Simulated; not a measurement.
# BeBH₃ (singlet): trial inputs and their diagnosis at distance B1–Be2 = 1.873 Å

2 inputs are run for BeBH₃ (singlet) as typed; the log has to tell whether the result can be used and what must change.

Computed with an electronic-structure code, Gaussian basis. Level: the settings change from run to run.

### Step 1. What is computed

The geometry derives from a PBE0/def2-TZVP stationary point (not a proven minimum). One bond is set to the value named and the two fragments are kept rigid.

5 atoms, charge 0, spin multiplicity 1.

Atoms are counted from 1 here; the program's logs count them from 0.

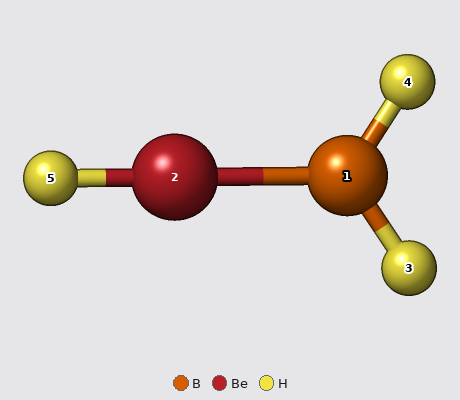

The structure; boron orange, beryllium red, hydrogen yellow; atoms are numbered from 1 in the order of the file.

### Step 2. Try 1

File in.yaml:

```yaml
crystal:
  periodic: [false, false, false]
  atoms:
    - {symbol: B, position_ang: [0.000000, 0.000000, 0.822294]}
    - {symbol: Be, position_ang: [0.000000, 0.000000, -1.050867]}
    - {symbol: H, position_ang: [0.000000, 1.003181, 1.484150]}
    - {symbol: H, position_ang: [0.000000, -1.003180, 1.484150]}
    - {symbol: H, position_ang: [0.000000, 0.000000, -2.392096]}
basis:
  gaussian: {orbitals: cc-pVDZ}
correlation: {method: sc_nevpt2, electrons: outside_noble_gas, active_space: {window: {electrons: 40, orbitals: 30}}}
```

Command:

```bash
$ dft run in.yaml --threads 1 --pin off --events-out ev --progress --plain --max-ram 2393MiB
```

Standard output:

```text
Functional definition: HF
  name "HF"
  cite "Fock, Z. Phys. 61, 126 (1930) doi:10.1007/BF01340294"
  parent pbe
  exchange = exact_x
  correlation = 0
389 factors; integrals over basis functions are off by at most 1.3e-3 eV
mean field evaluation 1: about -1114.8978 eV, gradient 1.1e1 eV
mean field evaluation 2: about -1114.9259 eV, gradient 1.2e1 eV
mean field evaluation 4: about -1115.6832 eV, gradient 2.5e-1 eV
mean field evaluation 8: about -1115.6829 eV, gradient 7.0e-4 eV
mean field -1115.68291716 eV, -41.0005909685 hartree, gradient 5.2e-6 eV, S^2 0.000000; 0 other end points of the search recorded, 0 dependent functions left out
reference -1115.68291716 eV, -41.0005909685 hartree; 6, 6 occupied and 37, 37 virtual orbitals, 389 factors
Error: 40 electrons in 30 orbitals form no window around the highest filled level of the reference
```

Wall time 0.15 s (1 thread of Arm Neoverse V1, shared host).

What is wrong: The run stopped with an error. The active window can't be built from these electrons and orbitals. To mend it, choose counts that fit the spin, the electrons and the basis.

### Step 3. Try 2

File in.yaml:

```yaml
crystal:
  periodic: [false, false, false]
  atoms:
    - {symbol: B, position_ang: [0.000000, 0.000000, 0.822294]}
    - {symbol: Be, position_ang: [0.000000, 0.000000, -1.050867]}
    - {symbol: H, position_ang: [0.000000, 1.003181, 1.484150]}
    - {symbol: H, position_ang: [0.000000, -1.003180, 1.484150]}
    - {symbol: H, position_ang: [0.000000, 0.000000, -2.392096]}
basis:
  gaussian: {orbitals: cc-pVDZ, fitting: {mean_field: def2-universal-jkfit}}
correlation: {method: fic_mrcisd_q, electrons: outside_noble_gas, active_space: {window: {electrons: 2, orbitals: 2}, states: [{multiplicity: 1, irrep: T2g, weights: [1]}]}}
```

The command is unchanged.

Standard output:

```text
Functional definition: HF
  name "HF"
  cite "Fock, Z. Phys. 61, 126 (1930) doi:10.1007/BF01340294"
  parent pbe
  exchange = exact_x
  correlation = 0
180 factors; integrals over basis functions are off by at most 3.7e-1 eV
mean field evaluation 1: about -1114.9405 eV, gradient 1.1e1 eV
mean field evaluation 2: about -1115.6254 eV, gradient 3.1e0 eV
mean field evaluation 4: about -1115.6835 eV, gradient 2.5e-1 eV
mean field evaluation 8: about -1115.6839 eV, gradient 4.9e-7 eV
mean field -1115.68393866 eV, -41.0006285080 hartree, gradient 4.9e-7 eV, S^2 0.000000; 0 other end points of the search recorded, 0 dependent functions left out
reference -1115.68393866 eV, -41.0006285080 hartree; 6, 6 occupied and 37, 37 virtual orbitals, 180 factors
Error: the irrep T2g is not accepted for these orbitals, which take A1, B1, B2, A2, or 1 to 4
```

It took 0.09 s on 1 thread of Arm Neoverse V1, shared host.

**Diagnosis.** The run stopped with an error. The symmetry label isn't in the molecule's group. To mend it, name an irrep that the log lists.

### Step 4. How the runs ended

| try | level | ended | cause | time |
| --- | --- | --- | --- | --- |
| 1 | NEVPT2(40,30)/cc-pVDZ | stopped by an error | the active window can't be built from these electrons and orbitals | 0.15 s |
| 2 | MRCISD+Q(2,2)/cc-pVDZ | stopped by an error | the symmetry label isn't in the molecule's group | 0.09 s |

2 stopped by an error.
